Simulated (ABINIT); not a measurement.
# RbCl (Pm-3m): G0W0 in ABINIT against the k mesh, part 2 of 2

Aim: move the k mesh of a G0W0 run on RbCl (Pm-3m) over a wide range.

ABINIT 10.8.3; LDA and many-body steps on it, plane waves. Known limits of the many-body steps: not at the basis limit; no spin-orbit coupling; coarse k mesh.

So far. Step 4 (Empty states on the mesh, 4×4×4 mesh, 37 bands): On this mesh the gap is 4.523 eV. Step 5 (Screening, 1×1×1 mesh, 33 bands, screening to 106.1 eV): Local fields lower ε∞ by 13 %. On a Γ-centred mesh this coarse the value itself is usually too large, while a short band sum pulls it down.

### Step 8. 2×2×2

The self-energy is evaluated for the states that the input lists, and the levels follow from it, in one-shot runs by the linearised quasiparticle equation.

This step: G0W0 on LDA, plane waves, norm-conserving pseudopotentials.

Input file run.abi:

```
acell 3*1.0 Angstrom
rprim 
  3.935970510000 0.000000000000 0.000000000000
  0.000000000000 3.935970510000 0.000000000000
  0.000000000000 0.000000000000 3.935970510000
ntypat 2
znucl 37 17
natom 2
typat 1 2
xred 
  0.000000000000 0.000000000000 0.000000000000
  0.500000000000 0.500000000000 0.500000000000
pp_dirpath "pseudos"
pseudos "Rb.upf, Cl.upf"
ecut 24
ngkpt 2 2 2
nshiftk 1
shiftk 0 0 0
kptopt 1
chksymbreak 0
istwfk *1
occopt 1
irdwfk 1
optdriver 4
nband 33
gwcalctyp 0
ecutsigx 24
symsigma 1
nkptgw 2
kptgw 
  0.5000000000 0.5000000000 0.0000000000
  0.0000000000 0.0000000000 0.0000000000
bdgw 
  6 10
  6 11
ecuteps 3.9
irdscr 1
ppmodel 1
indata_prefix "in"
outdata_prefix "out"
tmpdata_prefix "tmp"
```

Command:

```console
$ OMP_NUM_THREADS=1 mpirun -n 4 abinit run.abi > log
```

Numbers of over 12 decimals in the logs are rounded to 6 here.

The log of the run:

```text
.Version 10.8.3 of ABINIT. v10.8.2 released Aug 2026.

 Symmetries : space group Pm -3 m (#221); Bravais cP (primitive cubic)
[... echo of the input left out ...]
== DATASET  1 ==================================================================
-   mpi_nproc: 4, omp_nthreads: 1 (-1 if OMP is not activated)

--- !DatasetInfo
iteration_state: {dtset: 1, }
dimensions: {natom: 2, nkpt: 4, mband: 33, nsppol: 1, nspinor: 1, nspden: 1, mpw: 2360, }
cutoff_energies: {ecut:  24.0, pawecutdg:  -1.0, }
electrons: {nelect:   1.60000000E+01, charge:   0.00000000E+00, occopt:   1.00000000E+00, tsmear:   1.00000000E-02, }

 SIGMA: Calculation of the GW corrections

 Based on a program developped by R.W. Godby, V. Olevano, G. Onida, and L. Reining.
 Incorporated in ABINIT by V. Olevano, G.-M. Rignanese, and M. Torrent.
.Using double precision arithmetic ; gwpc =  8

[... cell and pseudopotentials left out ...]
--------------------------------------------------------------------------------

 ==== K-mesh for the wavefunctions ====
 Number of points in the irreducible wedge :     4
[... list of points left out ...]
 Together with 48 symmetry operations and time-reversal symmetry
 yields     8 points in the full Brillouin Zone.

 ==== Q-mesh for screening function ====
 Number of points in the irreducible wedge :     4
[... list of points left out ...]
 Together with 48 symmetry operations and time-reversal symmetry
 yields     8 points in the full Brillouin Zone.

 vcoul_init : cutoff-mode = AUXILIARY_FUNCTION
 q-points for optical limit:   1
     1)      0.000010    0.000020    0.000030
 setmesh: FFT mesh size selected  =    36x   36x   36
          total number of points  =        46656

 Number of electrons calculated from density =   16.0000; Expected =   16.0000
[...]
number of omega for Sigma on real axis              0
 max omega for Sigma on real axis  [eV]           0.00
 zcut for avoiding poles [eV]                     0.10

 EPSILON^-1 parameters (SCR file):
 dimension of the eps^-1 matrix on file            147
 dimension of the eps^-1 matrix used               147
 number of plane-waves for wavefunctions          2325
 number of bands                                    33
 number of q-points in IBZ                           4
 number of frequencies                               2
 number of real frequencies                          1
 number of imag frequencies                          1

 matrix elements of self-energy operator (all in [eV])

 Perturbative Calculation

--- !SelfEnergy_ee
iteration_state: {dtset: 1, }
kpoint     : [   0.500,    0.500,    0.000, ]
spin       : 1
KS_gap     :    5.838
QP_gap     :    8.759
Delta_QP_KS:    2.921
data: !SigmaeeData |
     Band     E0 <VxcDFT>   SigX SigC(E0)      Z dSigC/dE  Sig(E)    E-E0       E
        6  -1.325 -13.412 -17.767   2.875   0.802  -0.246 -14.599  -1.188  -2.512
        7  -1.325 -13.412 -17.767   2.875   0.802  -0.246 -14.599  -1.188  -2.512
        8  -0.461 -14.135 -18.527   2.962   0.803  -0.245 -15.284  -1.149  -1.609
[...]
--- !SelfEnergy_ee
iteration_state: {dtset: 1, }
kpoint     : [   0.000,    0.000,    0.000, ]
spin       : 1
KS_gap     :    4.620
QP_gap     :    7.351
Delta_QP_KS:    2.731
data: !SigmaeeData |
     Band     E0 <VxcDFT>   SigX SigC(E0)      Z dSigC/dE  Sig(E)    E-E0       E
[...]
10   5.467  -8.181  -3.334  -2.714   0.861  -0.161  -6.344   1.838   7.305
       11   5.467  -8.181  -3.334  -2.714   0.861  -0.161  -6.344   1.838   7.305

== END DATASET(S) ==============================================================
================================================================================

 -outvars: echo values of variables after computation  --------
           etotal      0.0000000000E+00
            nband          33
             nkpt           4
          spgroup         221
 [... the other variables as echoed above ...]

 Calculation completed.
```

It took 2.5 s on 4 MPI ranks of Arm Neoverse V2, shared host; peak memory 0.11 GiB; 9.5 s of CPU time.

Numbers from this step:

| Item | Value |
| --- | --- |
| G0W0 gap on the points computed | 7.261 eV |
| starting gap on the mesh | 4.524 eV |
| k of the valence top | 0.5, 0.5, 0 |
| k of the conduction bottom | 0, 0, 0 |
| Z at the valence top | 0.803 |
| Z at the conduction bottom | 0.858 |
| least direct G0W0 gap on the computed points | 7.352 eV |

The gap on the mesh goes from 4.52 eV to 7.26 eV, a correction of +2.74 eV.

### Step 9. Screening, 4×4×4 mesh, 33 bands, screening to 106.1 eV

This step: RPA screening on LDA, plane waves, norm-conserving pseudopotentials.

Edit run.abi of step 8 so:

```diff
@@ -15,3 +15,3 @@
 ecut 24
-ngkpt 2 2 2
+ngkpt 4 4 4
 nshiftk 1
@@ -23,17 +23,8 @@
 irdwfk 1
-optdriver 4
+optdriver 3
 nband 33
-gwcalctyp 0
-ecutsigx 24
-symsigma 1
-nkptgw 2
-kptgw 
-  0.5000000000 0.5000000000 0.0000000000
-  0.0000000000 0.0000000000 0.0000000000
-bdgw 
-  6 10
-  6 11
 ecuteps 3.9
-irdscr 1
-ppmodel 1
+inclvkb 2
+awtr 1
+symchi 1
 indata_prefix "in"
```

The log of the run:

```text
.Version 10.8.3 of ABINIT. v10.8.2 released Aug 2026.

 Symmetries : space group Pm -3 m (#221); Bravais cP (primitive cubic)
[... echo of the input left out ...]
== DATASET  1 ==================================================================
-   mpi_nproc: 4, omp_nthreads: 1 (-1 if OMP is not activated)

--- !DatasetInfo
iteration_state: {dtset: 1, }
dimensions: {natom: 2, nkpt: 10, mband: 33, nsppol: 1, nspinor: 1, nspden: 1, mpw: 2360, }
cutoff_energies: {ecut:  24.0, pawecutdg:  -1.0, }
[...]
--------------------------------------------------------------------------------
[... chi0 elements left out ...]
 For q-point:  0.000010 0.000020 0.000030
  dielectric constant =   2.6132
  dielectric constant without local fields =   3.0644

  Average fulfillment of the sum rule on Im[epsilon] for q-point    1 :     48.17  [%]
[... wings left out ...]
  q-point number  2        q = ( 0.250000, 0.000000, 0.000000) [r.l.u.]
--------------------------------------------------------------------------------
[... chi0 elements left out ...]
  Average fulfillment of the sum rule on Im[epsilon] for q-point    2 :     74.04  [%]

 [... 8 further q-points ...]
```

Wall time 5.3 s (4 MPI ranks); peak memory 0.45 GiB; 21 s of CPU time.

Numbers from this step:

```
ε∞ with local fields, on this mesh, along the program's q direction : 2.613
the same without local fields                                       : 3.064
plasma frequency                                                    : 19.02 eV
plane waves in the screening matrix                                 : 147
```

### Step 10. 4×4×4

This step: G0W0 on LDA, plane waves, norm-conserving pseudopotentials.

Edit run.abi of step 9 so:

```diff
@@ -23,8 +23,17 @@
 irdwfk 1
-optdriver 3
+optdriver 4
 nband 33
+gwcalctyp 0
+ecutsigx 24
+symsigma 1
+nkptgw 2
+kptgw 
+  0.5000000000 0.5000000000 0.0000000000
+  0.0000000000 0.0000000000 0.0000000000
+bdgw 
+  6 10
+  6 11
 ecuteps 3.9
-inclvkb 2
-awtr 1
-symchi 1
+irdscr 1
+ppmodel 1
 indata_prefix "in"
```

The log of the run:

```text
.Version 10.8.3 of ABINIT. v10.8.2 released Aug 2026.

 Symmetries : space group Pm -3 m (#221); Bravais cP (primitive cubic)
[... echo of the input left out ...]
== DATASET  1 ==================================================================
-   mpi_nproc: 4, omp_nthreads: 1 (-1 if OMP is not activated)

--- !DatasetInfo
iteration_state: {dtset: 1, }
dimensions: {natom: 2, nkpt: 10, mband: 33, nsppol: 1, nspinor: 1, nspden: 1, mpw: 2360, }
cutoff_energies: {ecut:  24.0, pawecutdg:  -1.0, }
[...]
Band     E0 <VxcDFT>   SigX SigC(E0)      Z dSigC/dE  Sig(E)    E-E0       E
[...]
10   5.467  -8.218  -3.517  -2.591   0.869  -0.150  -6.384   1.834   7.301
       11   5.467  -8.218  -3.517  -2.591   0.869  -0.150  -6.384   1.834   7.301

== END DATASET(S) ==============================================================
================================================================================

 -outvars: echo values of variables after computation  --------
           etotal      0.0000000000E+00
            nband          33
             nkpt          10
          spgroup         221
 [... the other variables as echoed above ...]

 Calculation completed.
```

The job ended after 3.4 s (4 MPI ranks; peak memory 0.51 GiB).

This step gave:

```yaml
g0w0_gap_on_the_points_computed: 7.418 eV
starting_gap_on_the_mesh: 4.523 eV
k_of_the_valence_top: 0.5, 0.5, 0
k_of_the_conduction_bottom: 0, 0, 0
least_direct_g0w0_gap_on_the_computed_points: 7.521 eV
```

Against the run before, the gap moves by +0.157 eV.

### Step 11. The runs together

Times are wall times on 4 MPI ranks of Arm Neoverse V2, shared host, good to a factor of about two. A run's time includes the screening step that it read.

```csv
run,mesh,bands,screening cutoff (eV),DFT gap (eV),gap on the mesh (eV),direct (eV),ε∞ used,time
1×1×1,1×1×1,33,106.1,4.620,5.996,5.996,6.20,3.8 s
2×2×2,2×2×2,33,106.1,4.524,7.261,7.352,3.13,4.7 s
4×4×4,4×4×4,33,106.1,4.523,7.418,7.521,2.61,8.7 s
```

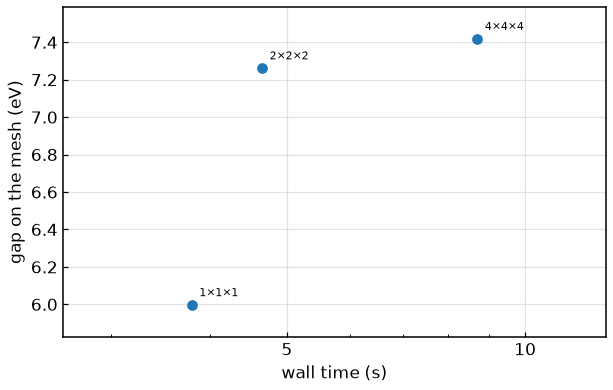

Result against wall time.

### Step 12. Results

| Property | Result |
| --- | --- |
| 1×1×1 | 5.996 eV |
| 2×2×2 | 7.261 eV |
| 4×4×4 | 7.418 eV |
| known limits | not at the basis limit; no spin-orbit coupling; coarse k mesh |

**Reading.** The setting moved: k mesh. From 1×1×1 to 4×4×4 the gap moves by +1.42 eV, for 2.3 times the time. The last step still moves it by +0.157 eV. Bands and screening cutoff are coupled, so a series along one setting does not show full convergence. Bands and cutoff are finite, so the gap is not at the basis limit. The miss can reach some tenths of an eV and take either sign; the mesh is an error of its own. The 1×1×1 mesh is coarse for this cell, which bears on the long-range parts of exchange and screening. The many-body steps are scalar-relativistic: spin-orbit coupling is not in them.

[Paths, hosts, dates, memory and timing lines, banners, echoed tables and standing remarks are left out of the program output.]

[Logs are printed without paths, hosts, clocks, repeated set-up lines and the standing remarks that a program may print on its own settings, such as how far it seeks lower states.]

[Runs of the session that timed out or met a known fault of the program may be left out.]

[Hosts, paths, dates, database ids (printed as entryN), source tags and the programs' standing remarks are cut or masked in the printed files.]

[G0W0 gaps are taken among the corrected bands and points alone; a level outside them can change the order at an edge.]

[Where the unnamed code stands beside ABINIT at settings called matched, ABINIT's density can come from a denser mesh and the files from another edition; pairs whose starting gaps differed by over 0.03 eV were left out, so agreement reads better than it is.]
